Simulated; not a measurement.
# CH+ (triplet): correlated methods under varied settings

Aim: run CH+ (triplet) at one geometry under a spread of methods and options, and see what each costs and gives.

The runs use an electronic-structure code, Gaussian basis; the settings change from run to run.

15 further runs of the same task are left out: 4 that didn't finish, 11 set aside as unsound or not needed.

**1. What is computed**

The geometry is a PBE0/def2-TZVP stationary point (not a proven minimum) of the parent state, kept for this charge and spin.

2 atoms, charge 1, spin multiplicity 3.

Atoms are counted from 1 here; the program's logs count them from 0.

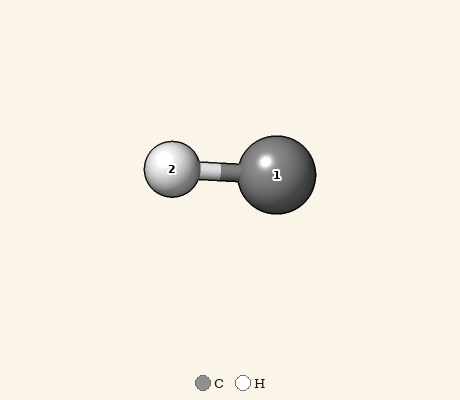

The structure; carbon grey, hydrogen white; atoms are numbered from 1 in the order of the file.

**2. MP2 on ROHF/cc-pVTZ**

Contents of in.yaml:

```yaml
crystal:
  periodic: [false, false, false]
  atoms:
    - {symbol: C, position_ang: [0.000000, 0.000000, 0.000000]}
    - {symbol: H, position_ang: [0.000000, 0.000000, 1.122532]}
basis:
  gaussian: {orbitals: cc-pVTZ, fitting: {mean_field: def2-universal-jkfit}}
total_charge: 1
magnetization: {spin_polarized: false, initial_magnetization: 2}
correlation: {method: mp2, electrons: outside_noble_gas}
```

Run with:

```
$ dft run in.yaml --threads 1 --pin off --events-out ev --progress --plain --max-ram 2393MiB
```

What it wrote:

```text
Functional definition: HF
  name "HF"
  cite "Fock, Z. Phys. 61, 126 (1930) doi:10.1007/BF01340294"
  parent pbe
  exchange = exact_x
  correlation = 0
93 factors; integrals over basis functions are off by at most 1.1e0 eV
mean field evaluation 1: about -1030.5855 eV, gradient 7.8e0 eV
mean field evaluation 2: about -1031.1691 eV, gradient 3.1e0 eV
mean field evaluation 4: about -1031.3361 eV, gradient 2.9e-1 eV
mean field evaluation 8: about -1031.3343 eV, gradient 9.6e-1 eV
mean field -1031.33713094 eV, -37.9009404966 hartree, gradient 1.5e-6 eV, S^2 2.000000; 2 other end points of the search recorded, 0 dependent functions left out
mean field evaluation 16: about -1031.3667 eV, gradient 1.1e0 eV
1 core orbitals not correlated: weight in the atoms' cores, before any rotation towards them, 1.000 or more for the frozen orbitals, at most 0.000 for the correlated occupied ones
reference -1031.33713094 eV, -37.9009404966 hartree; 3, 1 occupied and 40, 42 virtual orbitals, 93 factors
second order -1.62098764 eV of doubles, -0.04363490 eV of singles
Total energy: -1033.00175348 eV, -37.9621142467 hartree
```

Wall time 0.12 s (1 thread of Arm Neoverse V1, shared host).

**3. NEVPT4(SD)(2,7)/6-31G***

Contents of in.yaml:

```yaml
crystal:
  periodic: [false, false, false]
  atoms:
    - {symbol: C, position_ang: [0.000000, 0.000000, 0.000000]}
    - {symbol: H, position_ang: [0.000000, 0.000000, 1.122532]}
basis:
  gaussian: {orbitals: "6-31G*"}
total_charge: 1
magnetization: {spin_polarized: false, initial_magnetization: 2}
correlation: {method: fic_nevpt4_sd, electrons: outside_noble_gas, active_space: {window: {electrons: 2, orbitals: 7}}}
accuracy: high
scf: {lower_state_search: off}
```

The command is unchanged.

What it wrote:

```text
Functional definition: HF
  name "HF"
  cite "Fock, Z. Phys. 61, 126 (1930) doi:10.1007/BF01340294"
  parent pbe
  exchange = exact_x
  correlation = 0
these checks for a lower state are left out or cut short: stability, starts, cluster_reference, orbital_swaps, neighbouring_geometries, increment
287 factors; integrals over basis functions are off by at most 3.1e-9 eV
mean field evaluation 1: about -1030.2927 eV, gradient 7.4e0 eV
mean field evaluation 2: about -1030.2969 eV, gradient 7.5e0 eV
mean field evaluation 4: about -1030.9926 eV, gradient 9.4e-1 eV
mean field evaluation 8: about -1031.0092 eV, gradient 1.5e-3 eV
mean field -1031.00922385 eV, -37.8888901334 hartree, gradient 6.3e-8 eV, S^2 2.000000; 0 other end points of the search recorded, 0 dependent functions left out
reference -1031.00922385 eV, -37.8888901334 hartree; 4, 2 occupied and 13, 15 virtual orbitals, 287 factors
state -1031.14617963 eV, -37.8939231654 hartree
state -1031.14617963 eV, -37.8939231654 hartree; corrected -1032.63556541 eV, -37.9486570831 hartree
WARN: 1 active orbitals are nearly empty or full. The corrections depend on them more than the energy does, and are more stable in an active space without them
Total energy: -1032.63556541 eV, -37.9486570831 hartree
Checks for a lower state left out: stability, starts, cluster_reference, orbital_swaps, neighbouring_geometries, increment
```

Wall time 0.66 s (1 thread of Arm Neoverse V1, shared host).

From the report: 24 determinants; active occupations 1.00, 1.00, 0.00, 0.00, 0.00, 0.00, 0.00. The report marks this result as in doubt.

**4. NEVPT4(SD)(2,5)/6-31G**

Contents of in.yaml:

```yaml
crystal:
  periodic: [false, false, false]
  atoms:
    - {symbol: C, position_ang: [0.000000, 0.000000, 0.000000]}
    - {symbol: H, position_ang: [0.000000, 0.000000, 1.122532]}
basis:
  gaussian: {orbitals: 6-31G}
total_charge: 1
magnetization: {spin_polarized: false, initial_magnetization: 2}
hamiltonian: {pseudopotentials: {relativity: scalar}}
correlation: {method: fic_nevpt4_sd, electrons: valence, active_space: {window: {electrons: 2, orbitals: 5}}}
scf: {lower_state_search: light}
```

The command is unchanged.

What it wrote:

```text
Functional definition: HF
  name "HF"
  cite "Fock, Z. Phys. 61, 126 (1930) doi:10.1007/BF01340294"
  parent pbe
  exchange = exact_x
  correlation = 0
159 factors; integrals over basis functions are off by at most 3.3e-4 eV
mean field evaluation 1: about -1030.5381 eV, gradient 7.0e0 eV
mean field evaluation 2: about -1030.5407 eV, gradient 7.0e0 eV
mean field evaluation 4: about -1031.2277 eV, gradient 8.4e-1 eV
mean field evaluation 8: about -1031.2407 eV, gradient 4.1e-4 eV
mean field evaluation 16: about -1031.2407 eV, gradient 4.0e-5 eV
mean field -1031.24072806 eV, -37.8973977562 hartree, gradient 1.8e-6 eV, S^2 2.000000; 2 other end points of the search recorded, 0 dependent functions left out
reference -1031.24072806 eV, -37.8973977562 hartree; 4, 2 occupied and 7, 9 virtual orbitals, 159 factors
state -1031.30220005 eV, -37.8996568100 hartree
state -1031.30220005 eV, -37.8996568100 hartree; corrected -1032.25038181 eV, -37.9345018470 hartree
WARN: 1 active orbitals are nearly empty or full. The corrections depend on them more than the energy does, and are more stable in an active space without them
Total energy: -1032.25038181 eV, -37.9345018470 hartree
Relativity: scalar
```

It took 0.42 s on 1 thread of Arm Neoverse V1, shared host.

From the report: 8 determinants; active occupations 1.00, 1.00, 0.00, 0.00, 0.00. The report marks this result as in doubt.

**5. CCSDT on UHF/cc-pVTZ**

Contents of in.yaml:

```yaml
crystal:
  periodic: [false, false, false]
  atoms:
    - {symbol: C, position_ang: [0.000000, 0.000000, 0.000000]}
    - {symbol: H, position_ang: [0.000000, 0.000000, 1.122532]}
basis:
  gaussian: {orbitals: cc-pVTZ}
total_charge: 1
magnetization: {spin_polarized: true, initial_magnetization: 2}
correlation: {method: ccsdt, electrons: valence}
accuracy: high
output: {forces: true}
```

Same command.

What it wrote:

```text
Functional definition: HF
  name "HF"
  cite "Fock, Z. Phys. 61, 126 (1930) doi:10.1007/BF01340294"
  parent pbe
  exchange = exact_x
  correlation = 0
590 factors; integrals over basis functions are off by at most 3.4e-9 eV
mean field evaluation 1: about -1030.7907 eV, gradient 7.7e0 eV
mean field evaluation 2: about -1030.7911 eV, gradient 7.7e0 eV
mean field evaluation 4: about -1031.3667 eV, gradient 1.1e0 eV
mean field evaluation 8: about -1031.3981 eV, gradient 3.0e-4 eV
mean field evaluation 16: about -1031.3659 eV, gradient 1.1e0 eV
mean field evaluation 32: about -1031.2727 eV, gradient 3.6e0 eV
mean field -1031.39810550 eV, -37.9031812703 hartree, gradient 1.8e-8 eV, S^2 2.003295; 2 other end points of the search recorded, 0 dependent functions left out
1 core orbitals not correlated: weight in the atoms' cores, before any rotation towards them, 1.000 or more for the frozen orbitals, at most 0.000 for the correlated occupied ones
reference -1031.39810550 eV, -37.9031812703 hartree; 3, 1 occupied and 40, 42 virtual orbitals, 590 factors
second order -1.61043524 eV of doubles, -0.00000000 eV of singles
cycle   1  -1.90157219 eV  change   -2.9e-1 eV  update   4.0e-2
cycle   2  -2.08577046 eV  change   -1.8e-1 eV  update   2.1e-2
cycle   3  -2.09999169 eV  change   -1.4e-2 eV  update   8.5e-3
cycle   4  -2.10723369 eV  change   -7.2e-3 eV  update   2.8e-3
cycle   5  -2.10624440 eV  change    9.9e-4 eV  update   9.1e-4
cycle   6  -2.10620091 eV  change    4.3e-5 eV  update   2.4e-4
cycle   7  -2.10632414 eV  change   -1.2e-4 eV  update   8.4e-5
cycle   8  -2.10628657 eV  change    3.8e-5 eV  update   3.0e-5
cycle   9  -2.10628575 eV  change    8.2e-7 eV  update   8.8e-6
cycle  10  -2.10629420 eV  change   -8.4e-6 eV  update   2.4e-6
cycle  11  -2.10629376 eV  change    4.4e-7 eV  update   7.6e-7
cycle  12  -2.10629305 eV  change    7.1e-7 eV  update   2.8e-7
cycle  13  -2.10629304 eV  change    1.1e-8 eV  update   6.7e-8
cycle  14  -2.10629308 eV  change   -3.4e-8 eV  update   2.9e-8
cycle  15  -2.10629312 eV  change   -4.1e-8 eV  update   1.1e-8
cycle  16  -2.10629310 eV  change    1.3e-8 eV  update   1.0e-8
cycle  17  -2.10629310 eV  change    6.9e-9 eV  update   4.0e-9
cycle  18  -2.10629309 eV  change    3.2e-9 eV  update   1.1e-9
cycle  19  -2.10629309 eV  change   5.7e-10 eV  update  2.9e-10
cycle  20  -2.10629309 eV  change   8.6e-12 eV  update  7.6e-11
the calculation of the forces begins
Total energy: -1033.50439859 eV, -37.9805861137 hartree
Atom 0 at     0.000000     0.000000     0.000000 Å, force    -0.000000     0.000000    -0.362628 eV/Å
Atom 1 at     0.000000     0.000000     1.122532 Å, force     0.000000    -0.000000     0.362628 eV/Å
Dipole moment:    -0.000000    -0.000000     0.146197 e Å
```

Run time: 30 s. Hardware: 1 thread of Arm Neoverse V1, shared host; peak memory 0.35 GiB.

From the report: ⟨S²⟩ of the determinant 2.003 (pure triplet: 2.00); correlation -2.1063 eV; T1 0.019; largest double amplitude 0.08.

**6. The runs in one table**

Where basis and cores are those of an earlier FCI/cc-pVTZ run (-1033.5033 eV), and the state is the same kind, the miss against it is given. † marks a result that the program doubts.

| level | correlated | functions | energy (eV) | from FCI (meV) | time |
| --- | --- | --- | --- | --- | --- |
| MP2 on ROHF/cc-pVTZ | outside noble gas | 44 | -1033.0018 | 501.6 | 0.12 s |
| NEVPT4(SD)(2,7)/6-31G* † | outside noble gas | 17 | -1032.6356 |  | 0.66 s |
| NEVPT4(SD)(2,5)/6-31G (relativity set) † | valence | 11 | -1032.2504 |  | 0.42 s |
| CCSDT on UHF/cc-pVTZ | valence | 44 | -1033.5044 | -1.0 | 30 s |

**7. Outcome**

```
quantity                        value
    runs                            4
quickest  MP2 on ROHF/cc-pVTZ, 0.12 s
 slowest   CCSDT on UHF/cc-pVTZ, 30 s
```

In words: Total energies in different bases, with other cores or another treatment of relativity can't be set against each other. CCSDT on UHF/cc-pVTZ took 246 times as long as MP2 on ROHF/cc-pVTZ; the jobs differ in more than the method. Among the correlated runs with a miss given, it spans -1 to +502 meV.
